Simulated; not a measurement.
# Electron bands of GaNi₃ by spin

GaNi₃, cubic, space group Pm3̄m (No. 221); a = 3.537 Å. An r²SCAN calculation by the program (a plane-wave cutoff of 500 eV and 10 × 10 × 10 k-points). The cell of 4 atoms carries a moment of 0.97 μB. Zero is the Fermi level, the same for both spins.

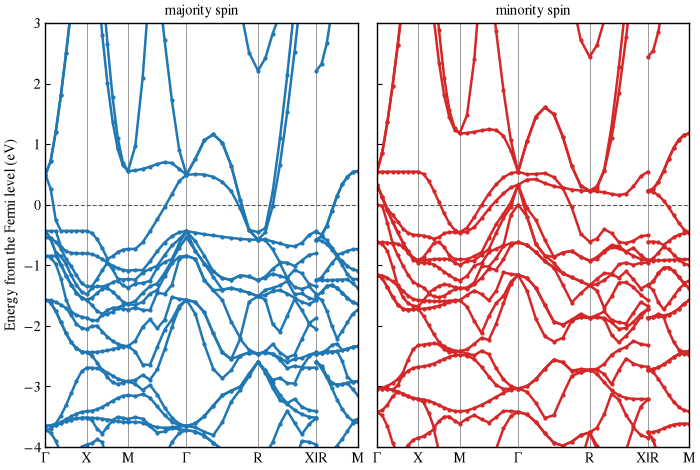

Three majority bands cross the Fermi level. Four minority bands cross the Fermi level. The bands are those of this one magnetic state; whether another order of the moments lies lower isn't tested here. The run says nothing on whether this crystal structure is the stable one.

Measured cost: 20 s on 4 threads of Intel Xeon Platinum 8488C (Sapphire Rapids), shared host (SCF, states at listed k-points, bands and DOS, r2SCAN, spin-polarised, GaNi3, 4 atoms, k-mesh 10×10×10, cutoff 500 eV, dense mesh 14×14×14).
